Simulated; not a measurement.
# Heat capacity of AgCl from its phonons

AgCl (space group Fm3̄m, No. 225), a = 5.354 Å. The phonons behind the curve were computed with LDA by density-functional perturbation theory on 4 × 4 × 4 wavevectors (a plane-wave cutoff of 420 eV and 8 × 8 × 8 k-points), at the computed lattice constants.

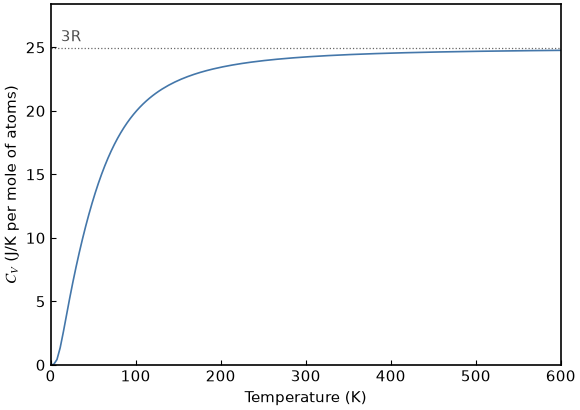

At 300 K the heat capacity is 24.2 J/K per mole of atoms, 97 % of the classical 3R = 24.9. Half of 3R is reached at 48 K and 90 % at 152 K. The highest phonon frequency is 212 cm⁻¹, which corresponds to 304 K: far below that temperature the stiffest modes are hardly excited. All of this is harmonic, at constant volume.

Run time: 77 s on 4 threads of Arm Neoverse V1, shared host (DFPT phonons, LDA, AgCl, 2 atoms, k-mesh 8×8×8, cutoff 420 eV, q-mesh 4×4×4).
